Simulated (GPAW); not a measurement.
**Quasiparticle gap of MoSe2 (P6_3/mmc) in GPAW**

Wanted: ground state, empty states, screening and self-energy for MoSe2 (P6_3/mmc).

Main program and level: GPAW 26.7.0; PBE and many-body steps on it, plane waves.

The database entry behind the starting cell has ideal inner coordinates that were not refined, so it need not match the best structure at ambient conditions.

**1. The structure**

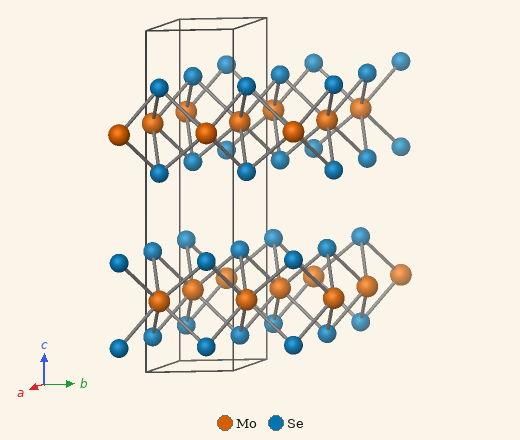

The cell as given, slightly off an axis (molybdenum orange, selenium blue). 3×3×1 cells are drawn.

Coordinates:

```
Mo Se
1.0
     3.28800    0.00000    0.00000
    -1.64400    2.84749    0.00000
     0.00000    0.00000   12.90000
Mo Se
2 4
Direct
  0.33333 0.66667 0.25000
  0.66667 0.33333 0.75000
  0.33333 0.66667 0.62500
  0.66667 0.33333 0.12500
  0.33333 0.66667 0.87500
  0.66667 0.33333 0.37500
```

The cell and positions come from the Crystallography Open Database and are kept as given unless a step says otherwise.

**2. Ground state**

This step: GPAW 26.7.0; DFT, PBE, plane waves, PAW.

The ground-state density comes first.

The input, run.py:

```python
import json
import numpy as np
from gpaw.mpi import world
from ase import Atoms
from gpaw import GPAW, PW, FermiDirac

atoms = Atoms(['Mo', 'Mo', 'Se', 'Se', 'Se', 'Se'],
    cell=[[3.2880000000, 0.0000000000, 0.0000000000],
      [-1.6440000000, 2.8474915276, 0.0000000000],
      [0.0000000000, 0.0000000000, 12.9000000000]],
    scaled_positions=[[0.3333333333, 0.6666666667, 0.2500000000],
      [0.6666666667, 0.3333333333, 0.7500000000],
      [0.3333333333, 0.6666666667, 0.6250000000],
      [0.6666666667, 0.3333333333, 0.1250000000],
      [0.3333333333, 0.6666666667, 0.8750000000],
      [0.6666666667, 0.3333333333, 0.3750000000]],
    pbc=(True, True, True))
calc = GPAW(mode=PW(450),
    xc='PBE',
    kpts={'size': (9, 9, 2), 'gamma': True},
    occupations=FermiDirac(0.001),
    nbands=-9,
    convergence={'density': 1e-6, 'bands': -3},
    maxiter=100,
    txt='gs.txt')
atoms.calc = calc
res = {'energy': atoms.get_potential_energy()}
kpts = calc.get_ibz_k_points()
res['kpts'] = kpts
res['eigenvalues'] = [calc.get_eigenvalues(kpt=k) for k in range(len(kpts))]
res['n_electrons'] = calc.get_number_of_electrons()
calc.write('gs.gpw')

if world.rank == 0:
    with open('result.json', 'w') as f:
        json.dump(res, f, default=lambda x: x.tolist())
```

Command:

```
$ mpirun -n 4 gpaw python run.py
```

Numbers of over 12 decimals in the logs are rounded to 6 here.

The log of the run:

```text
__  _  _
 | _ |_)|_||  |
 |__||  | ||/\| - 26.7.0

Input parameters:
  mode=PW(ecut=450.000000),
  convergence={'density': 1e-06, 'bands': -3},
  kpts=MonkhorstPack(size=(9, 9, 2), gamma=True),
  maxiter=100,
  nbands=-9,
  occupations=Occupations(name='fermi-dirac', width=0.001, fixmagmom=False),
  xc=XC(name='PBE')
  [... matrices ...]
Diagonalizing LCAO Hamiltonian
Converting LCAO to pw mode

        Se

           Mo

        Se

           Se

        Mo

           Se

Atoms  # Å, Bohr magnetons
|   | symbol |         x |        y |         z |    initial magnetic moments |
| 0 |     Mo | -0.000000 | 1.898328 |  3.225000 | ( 0.0000,  0.0000,  0.0000) |
| 1 |     Mo |  1.644000 | 0.949164 |  9.675000 | ( 0.0000,  0.0000,  0.0000) |
| 2 |     Se | -0.000000 | 1.898328 |  8.062500 | ( 0.0000,  0.0000,  0.0000) |
| 3 |     Se |  1.644000 | 0.949164 |  1.612500 | ( 0.0000,  0.0000,  0.0000) |
| 4 |     Se | -0.000000 | 1.898328 | 11.287500 | ( 0.0000,  0.0000,  0.0000) |
| 5 |     Se |  1.644000 | 0.949164 |  4.837500 | ( 0.0000,  0.0000,  0.0000) |

Unit cell  # Å
| periodic |         x |        y |         z |   lengths |     angles |
|      yes |  3.288000 | 0.000000 |  0.000000 |  3.288000 |  90.000000 |
|      yes | -1.644000 | 2.847492 |  0.000000 |  3.288000 |  90.000000 |
|      yes |  0.000000 | 0.000000 | 12.900000 | 12.900000 | 120.000000 |

Number of symmetries: 12
Symmetry operations  # r_c * U_cc + t_c -> r_c
|    | kind |            matrix            |
|  0 |  σ   |  1, 1, 0,  0,-1, 0,  0, 0, 1 |
|  1 |  S6  |  1, 1, 0, -1, 0, 0,  0, 0,-1 |
|  2 |  E   |  1, 0, 0,  0, 1, 0,  0, 0, 1 |
|  3 |  C2  |  1, 0, 0, -1,-1, 0,  0, 0,-1 |
|  4 |  C2  |  0, 1, 0,  1, 0, 0,  0, 0,-1 |
|  5 |  C3  |  0, 1, 0, -1,-1, 0,  0, 0, 1 |
|  6 |  S6  |  0,-1, 0,  1, 1, 0,  0, 0,-1 |
|  7 |  σ   |  0,-1, 0, -1, 0, 0,  0, 0, 1 |
|  8 |  σ   | -1, 0, 0,  1, 1, 0,  0, 0, 1 |
|  9 |  i   | -1, 0, 0,  0,-1, 0,  0, 0,-1 |
| 10 |  C3  | -1,-1, 0,  1, 0, 0,  0, 0, 1 |
| 11 |  C2  | -1,-1, 0,  0, 1, 0,  0, 0,-1 |

BZ-sampling:
  Number of BZ points: 162
  Number of IBZ points: 24

  Monkhorst-Pack size: [9, 9, 2]
  Monkhorst-Pack shift: [0.0, 0.0, 0.25]

K-points  # in reciprocal-cell coordinates
|     |                                coordinates |     weight |
|   0 | (  0.00000000,   0.00000000,   0.00000000) | 0.00617284 |
|   1 | (  0.00000000,   0.00000000,   0.50000000) | 0.00617284 |
|   2 | (  0.11111111,   0.00000000,   0.00000000) | 0.03703704 |
|   3 | (  0.11111111,   0.00000000,   0.50000000) | 0.03703704 |
|   4 | (  0.22222222,  -0.11111111,   0.00000000) | 0.03703704 |
|   5 | (  0.22222222,  -0.11111111,   0.50000000) | 0.03703704 |
|   6 | (  0.22222222,   0.00000000,   0.00000000) | 0.03703704 |
|   7 | (  0.22222222,   0.00000000,   0.50000000) | 0.03703704 |
|   8 | (  0.33333333,  -0.11111111,   0.00000000) | 0.07407407 |
|   9 | (  0.33333333,  -0.11111111,   0.50000000) | 0.07407407 |
| ... |                                            |            |
|  23 | (  0.44444444,   0.44444444,   0.50000000) | 0.03703704 |

Plane wave coefficients: 2630
Cutoff: 450.000000 eV

Spin-components: 1 (collinear spins)
Bands:           35
Projectors:      32
Spin-degeneracy: 2
Datatype:        complex128

  Storage: CPU
  Wave functions: 35_280_000 bytes (8_820_000 per core)
  Projectors: 26_208_000 bytes (6_552_000 per core)
  [... matrices ...]
Parallelization:
  kpt:    4
  domain: 1
  band:   1

Density:
  Valence electrons: 52.0
  Components: 1
  Grid points: [18 18 64]
  Charge: 0.0  # |e|

Potential:
  Grid points: [18 18 64]

species:
  Mo:
    name:    Molybdenum
    Z:       42.0
    valence: 14
    core:    28
    charge:  0.0  # [|e|]
    compensation charges:
      type: gauss
      rc: 0.38  # [Å]
      lmax: 2
    cutoffs:
      filter: 2.16  # [Å]
      core: 1.42  # [Å]
    projectors
    | kind |    occ | energy [eV] | rcut [Å] |
    |   4s |  2.000 |     -64.307 |    1.238 |
    |   5s |  1.000 |      -4.084 |    1.238 |
    |   4p |  6.000 |     -38.491 |    1.296 |
    |   5p |  0.000 |      -1.044 |    1.296 |
    |   4d |  5.000 |      -3.754 |    1.296 |
    |    d |        |      23.458 |    1.296 |

    Using partial waves for Mo as LCAO basis

  Se:
    name:    Selenium
    Z:       34.0
    valence: 6
    core:    28
    charge:  0.0  # [|e|]
    compensation charges:
      type: gauss
      rc: 0.27  # [Å]
      lmax: 2
    cutoffs:
      filter: 1.77  # [Å]
      core: 2.67  # [Å]
    projectors
    | kind |    occ | energy [eV] | rcut [Å] |
    |   4s |  2.000 |     -17.277 |    0.847 |
    |   4p |  4.000 |      -6.512 |    1.005 |
    |    s |        |       9.935 |    0.847 |
    |    p |        |      20.699 |    1.005 |
    |    d |        |       0.000 |    0.847 |

    Using partial waves for Se as LCAO basis

Reference energy: -484682.273785  # eV

eigensolver:
  PPCG
  Converge bands: -3
  niter=2

density mixing:
  MSR1-Mixer
  Pratt-step length: 0.05
  Maximum mixing coefficient: 0.75
  Old densities: 10
  SVD Regularization: 0.005
  Good broyden scale: 1.0
  Trust region scale: 1.0
  Backstep threshold: 4.0
  History deletion threshold: 6.0
  Fourier metric: weight=20.0, sigma=0.015

occupation numbers:
  Fermi-Dirac:
    width: 0.0010  # eV

poisson solver:
  ecut: 3600.000000  # eV

xc functional:
  name: PBE with 2 nearest neighbor stencil

Initialization done in: 1.745 s

convergence criteria:
- Maximum integral of absolute [dens]ity change: 1e-06 electrons / valence electron
- Maximum [total energy] change in last 3 cyles: 0.0005 eV / valence electron
- Maximum integral of absolute [eigenst]ate change: 4e-08 eV^2 / valence electron
maximum number of iterations: 100

SCF iterations
|iter     |     time |      energy | eigst |  dens |
|iter:   1|  |  -42.469825 | +0.59 |       |
|iter:   2|  |  -41.780593 | -1.15 | -1.03 |
|iter:   3|  |  -40.446290 | -1.04 | -1.10 |
|iter:   4|  |  -40.335672 | -1.70 | -1.46 |
|iter:   5|  |  -40.339020 | -2.55 | -1.86 |
|iter:   6|  |  -40.333630c| -3.02 | -2.25 |
|iter:   7|  |  -40.333675c| -4.90 | -3.15 |
|iter:   8|  |  -40.333692c| -5.53 | -3.62 |
|iter:   9|  |  -40.333682c| -5.44 | -3.88 |
|iter:  10|  |  -40.333682c| -7.31 | -4.40 |
|iter:  11|  |  -40.333682c| -8.04c| -5.08 |
|iter:  12|  |  -40.333682c| -8.54c| -5.73 |
|iter:  13|  |  -40.333682c| -8.98c| -6.34c|

Converged in 13 steps
SCF loop duration: 13.778 s (1.060 s/step)
Energy contributions relative to reference atoms: (reference = -484682.273785)
  [... matrices ...]
Energy contributions:
  Kinetic:          29.451725
  Coulomb:         -35.571784
  Zero:             -0.786998
  External:          0.000000
  Xc:              -33.426625
  Entropy:          -0.000000
  Spinorbit:         0.000000
  ----------------------------
  Free energy:     -40.333682
  Extrapolated:    -40.333682

dipole moment: (0.000025, 0.000043, 0.000193)  # |e|*Ang

Fermi level: 9.215
Eigenvalues  # (at kpt = [0.000, 0.000, 0.000])
| band index |      eig [eV] | occ [0-2] |
|          0 |       -52.893 |     2.000 |
|        ... |               |           |
|         18 |         5.536 |     2.000 |
|         19 |         6.592 |     2.000 |
|         20 |         6.592 |     2.000 |
|         21 |         6.631 |     2.000 |
|         22 |         6.631 |     2.000 |
|         23 |         7.366 |     2.000 |
|         24 |         7.571 |     2.000 |
|         25 |         8.447 |     2.000 |
|         26 |        10.848 |     0.000 |
[...]
|         30 |        11.133 |     0.000 |
|         31 |        11.133 |     0.000 |
|         32 |        11.307 |     0.000 |
|         33 |        11.307 |     0.000 |
|         34 |        13.651 |     0.000 |

Gap: 0.869 eV
Transition (v -> c):
  (s=0, k=0, n=25, [0.00, 0.00, 0.00]) -> (s=0, k=12, n=26, [0.33, 0.33, 0.00])
Direct/indirect transitions are different
Direct gap: 1.361 eV
Transition at: (s=0, k=12, n=25, [0.33, 0.33, 0.00])
# Writing to gs.gpw (mode='')
  [... matrices ...]
```

Wall time 17 s (4 MPI ranks of Arm Neoverse V1, shared host); peak memory 0.79 GiB.

This step gave:

```yaml
total_energy: -40.33 eV
gap: 0.8685 eV
k_of_the_valence_top: 0, 0, 0
k_of_the_conduction_bottom: 0.3333, 0.3333, 0
least_direct_gap: 1.361 eV
```

The gap is indirect, with the least direct gap 0.49 eV higher.

**3. Bands along the symmetry lines**

The cheap functional maps the bands first; the places of the edges decide which points the dearer methods must see.

The input, run.py:

```python
import json
import numpy as np
from gpaw.mpi import world
from gpaw import GPAW

path = [[0.000000, 0.000000, 0.000000],
    [0.062500, 0.000000, 0.000000],
    [0.125000, 0.000000, 0.000000],
    [0.187500, 0.000000, 0.000000],
    [0.250000, 0.000000, 0.000000],
    [0.312500, 0.000000, 0.000000],
    [0.375000, 0.000000, 0.000000],
    [0.437500, 0.000000, 0.000000],
    [0.500000, 0.000000, 0.000000],
    [0.479167, 0.041667, 0.000000],
    [0.458333, 0.083333, 0.000000],
    [0.437500, 0.125000, 0.000000],
    [0.416667, 0.166667, 0.000000],
    [0.395833, 0.208333, 0.000000],
    [0.375000, 0.250000, 0.000000],
    [0.354167, 0.291667, 0.000000],
    [0.333333, 0.333333, 0.000000],
    [0.291667, 0.291667, 0.000000],
    [0.250000, 0.250000, 0.000000],
    [0.208333, 0.208333, 0.000000],
    [0.166667, 0.166667, 0.000000],
    [0.125000, 0.125000, 0.000000],
    [0.083333, 0.083333, 0.000000],
    [0.041667, 0.041667, 0.000000],
    [0.000000, 0.000000, 0.000000],
    [0.000000, 0.000000, 0.062500],
    [0.000000, 0.000000, 0.125000],
    [0.000000, 0.000000, 0.187500],
    [0.000000, 0.000000, 0.250000],
    [0.000000, 0.000000, 0.312500],
    [0.000000, 0.000000, 0.375000],
    [0.000000, 0.000000, 0.437500],
    [0.000000, 0.000000, 0.500000],
    [0.062500, 0.000000, 0.500000],
    [0.125000, 0.000000, 0.500000],
    [0.187500, 0.000000, 0.500000],
    [0.250000, 0.000000, 0.500000],
    [0.312500, 0.000000, 0.500000],
    [0.375000, 0.000000, 0.500000],
    [0.437500, 0.000000, 0.500000],
    [0.500000, 0.000000, 0.500000],
    [0.479167, 0.041667, 0.500000],
    [0.458333, 0.083333, 0.500000],
    [0.437500, 0.125000, 0.500000],
    [0.416667, 0.166667, 0.500000],
    [0.395833, 0.208333, 0.500000],
    [0.375000, 0.250000, 0.500000],
    [0.354167, 0.291667, 0.500000],
    [0.333333, 0.333333, 0.500000],
    [0.291667, 0.291667, 0.500000],
    [0.250000, 0.250000, 0.500000],
    [0.208333, 0.208333, 0.500000],
    [0.166667, 0.166667, 0.500000],
    [0.125000, 0.125000, 0.500000],
    [0.083333, 0.083333, 0.500000],
    [0.041667, 0.041667, 0.500000],
    [0.000000, 0.000000, 0.500000],
    [0.500000, 0.000000, 0.500000],
    [0.500000, 0.000000, 0.437500],
    [0.500000, 0.000000, 0.375000],
    [0.500000, 0.000000, 0.312500],
    [0.500000, 0.000000, 0.250000],
    [0.500000, 0.000000, 0.187500],
    [0.500000, 0.000000, 0.125000],
    [0.500000, 0.000000, 0.062500],
    [0.500000, -0.000000, 0.000000],
    [0.333333, 0.333333, 0.500000],
    [0.333333, 0.333333, 0.437500],
    [0.333333, 0.333333, 0.375000],
    [0.333333, 0.333333, 0.312500],
    [0.333333, 0.333333, 0.250000],
    [0.333333, 0.333333, 0.187500],
    [0.333333, 0.333333, 0.125000],
    [0.333333, 0.333333, 0.062500],
    [0.333333, 0.333333, 0.000000]]
calc = GPAW('gs.gpw').fixed_density(kpts=path,
    symmetry='off',
    nbands=36,
    convergence={'bands': 32},
    txt='bands.txt')
res = {}
kpts = calc.get_ibz_k_points()
res['kpts'] = kpts
res['eigenvalues'] = [calc.get_eigenvalues(kpt=k) for k in range(len(kpts))]
res['n_electrons'] = calc.get_number_of_electrons()

if world.rank == 0:
    with open('result.json', 'w') as f:
        json.dump(res, f, default=lambda x: x.tolist())
```

Command:

```
$ mpirun -n 4 gpaw python run.py
```

The log of the run:

```text
Diagonalizing LCAO Hamiltonian
Converting LCAO to pw mode
convergence criteria:
- Maximum integral of absolute [eigenst]ate change: 4e-08 eV^2 / valence electron
maximum number of iterations: 100

SCF iterations
|iter     |     time |      energy | eigst |  dens |
|iter:   1|  |             | +0.43 |       |
|iter:   2|  |             | -1.15 |       |
|iter:   3|  |             | -2.36 |       |
[...]
|iter:   9|  |             | -6.74 |       |
|iter:  10|  |             | -7.28 |       |
|iter:  11|  |             | -7.99c|       |
SCF steps: 11
  __  _  _
 | _ |_)|_||  |
 |__||  | ||/\| - 26.7.0

Input parameters:
  mode=PW(ecut=450.000000),
  convergence={'bands': 32},
  gpts=array([18, 18, 64]),
  kpts=KPoints(kpts=array([[ 0.      ,  0.      ,  0.      ],
         [ 0.0625  ,  0.      ,  0.      ],
         [ 0.125   ,  0.      ,  0.      ],
         [ 0.1875  ,  0.      ,  0.      ],
[...]
[ 0.479167,  0.041667,  0.      ],
         [ 0.458333,  0.083333,  0.      ],
[...]
[ 0.416667,  0.166667,  0.      ],
[...]
[ 0.5     ,  0.      ,  0.0625  ],
         [ 0.5     , -0.      ,  0.      ],
[...]
[ 0.333333,  0.333333,  0.125   ],
         [ 0.333333,  0.333333,  0.0625  ],
         [ 0.333333,  0.333333,  0.      ]])),
  maxiter=100,
  nbands=36,
  occupations=Occupations(name='fermi-dirac', width=0.001, fixmagmom=False),
  parallel={},
  symmetry=Symmetry(point_group=False, time_reversal=False),
  xc=XC(name='PBE')
```

It took 36 s on 4 MPI ranks; peak memory 0.94 GiB; 2.4 min of CPU time.

This step gave:

| Property | Result |
| --- | --- |
| gap | 0.8685 eV |
| k of the valence top | 0, 0, 0 |
| k of the conduction bottom | 0.3333, 0.3333, 0 |
| least direct gap | 1.361 eV |

The gap is 0.869 eV, as in the run before at this level.

The electronic bands at the labelled points (eV, zero at the top of the highest filled band):

| point | band 23 | band 24 | band 25 | band 26 | band 27 | band 28 | band 29 | band 30 |
| --- | --- | --- | --- | --- | --- | --- | --- | --- |
| Γ | -1.82 | -1.08 | -0.88 | 0.00 | 2.40 | 2.40 | 2.45 | 2.45 |
| M | -1.41 | -1.32 | -1.21 | -1.21 | 1.34 | 1.39 | 1.70 | 1.96 |
| K | -2.45 | -2.45 | -0.66 | -0.49 | 0.87 | 0.87 | 1.75 | 2.65 |
| Γ | -1.82 | -1.08 | -0.88 | 0.00 | 2.40 | 2.40 | 2.45 | 2.45 |
| A | -1.84 | -1.84 | -0.20 | -0.20 | 2.42 | 2.42 | 2.42 | 2.42 |
| L | -1.31 | -1.31 | -1.26 | -1.26 | 1.36 | 1.36 | 1.85 | 1.85 |
| H | -2.59 | -2.59 | -0.59 | -0.59 | 0.87 | 0.87 | 2.20 | 2.20 |
| A | -1.84 | -1.84 | -0.20 | -0.20 | 2.42 | 2.42 | 2.42 | 2.42 |
| jump to L | -1.31 | -1.31 | -1.26 | -1.26 | 1.36 | 1.36 | 1.85 | 1.85 |
| M | -1.41 | -1.32 | -1.21 | -1.21 | 1.34 | 1.39 | 1.70 | 1.96 |
| jump to H | -2.59 | -2.59 | -0.59 | -0.59 | 0.87 | 0.87 | 2.20 | 2.20 |
| K | -2.45 | -2.45 | -0.66 | -0.49 | 0.87 | 0.87 | 1.75 | 2.65 |

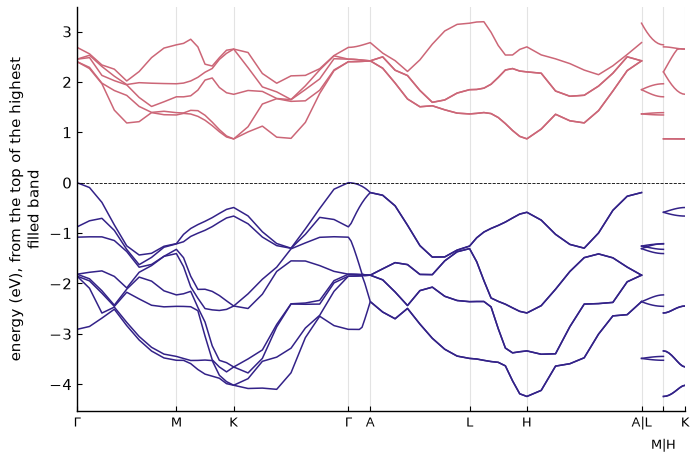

Electronic bands along the path; lines of filled and empty bands in two colours.

**4. Empty states on the mesh, 6×6×1 mesh, 785 bands**

The sums over transitions need many empty states on a uniform mesh; this step solves for them.

The input, run.py:

```python
import json
import numpy as np
from gpaw.mpi import world
from gpaw import GPAW

calc = GPAW('gs.gpw').fixed_density(kpts={'size': (6, 6, 1), 'gamma': True},
    parallel={'domain': 1, 'band': 1},
    txt='nscf.txt')
calc.diagonalize_full_hamiltonian(nbands=785)
calc.write('full.gpw', mode='all')
res = {}
kpts = calc.get_ibz_k_points()
res['kpts'] = kpts
res['eigenvalues'] = [calc.get_eigenvalues(kpt=k) for k in range(len(kpts))]
res['n_electrons'] = calc.get_number_of_electrons()

if world.rank == 0:
    with open('result.json', 'w') as f:
        json.dump(res, f, default=lambda x: x.tolist())
```

Command:

```
$ mpirun -n 4 gpaw python run.py
```

The log of the run:

```text
Diagonalizing LCAO Hamiltonian
Converting LCAO to pw mode
convergence criteria:
- Maximum integral of absolute [eigenst]ate change: 4e-08 eV^2 / valence electron
maximum number of iterations: 100

SCF iterations
|iter     |     time |      energy | eigst |  dens |
|iter:   1|  |             | +0.45 |       |
|iter:   2|  |             | -1.08 |       |
|iter:   3|  |             | -2.23 |       |
[...]
|iter:   8|  |             | -6.57 |       |
|iter:   9|  |             | -7.34 |       |
|iter:  10|  |             | -7.82c|       |
SCF steps: 10
  __  _  _
 | _ |_)|_||  |
 |__||  | ||/\| - 26.7.0

Input parameters:
  mode=PW(ecut=450.000000),
  convergence={'density': 1e-06, 'bands': -3},
  gpts=array([18, 18, 64]),
  kpts=MonkhorstPack(size=(6, 6, 1), gamma=True),
  maxiter=100,
  nbands=35,
  occupations=Occupations(name='fermi-dirac', width=0.001, fixmagmom=False),
  parallel={'domain': 1, 'band': 1},
  xc=XC(name='PBE')
Matrix size: 2625x2625
# Writing to full.gpw (mode='all')
  [... matrices ...]

timing:  # [seconds]
  Total: 39.704  # ━━━━━━━━━━━━━━━━━━━━━━━━━━━━━━━━━━━━━━━━━━━━━━━━━━━━━━━━━━
```

Run time: 46 s. Hardware: 4 MPI ranks; peak memory 2.8 GiB.

Numbers from this step:

- gap: 0.8685 eV
- k of the valence top: 0, 0, 0
- k of the conduction bottom: 0.3333, 0.3333, 0
- least direct gap: 1.361 eV
- k points computed: 7
- lowest point of the top converged band, above the valence top: 183.3415 eV

On this mesh the gap is 0.869 eV.

(Continued in part 2 of 2.)

[Paths, hosts, dates, memory and timing lines, banners, echoed tables and standing remarks are left out of the program output.]

[Logs are printed without paths, hosts, clocks, repeated set-up lines and the standing remarks that a program may print on its own settings, such as how far it seeks lower states.]

[Runs of the session that timed out or met a known fault of the program may be left out.]

[Hosts, paths, dates, database ids (printed as entryN), source tags and the programs' standing remarks are cut or masked in the printed files.]
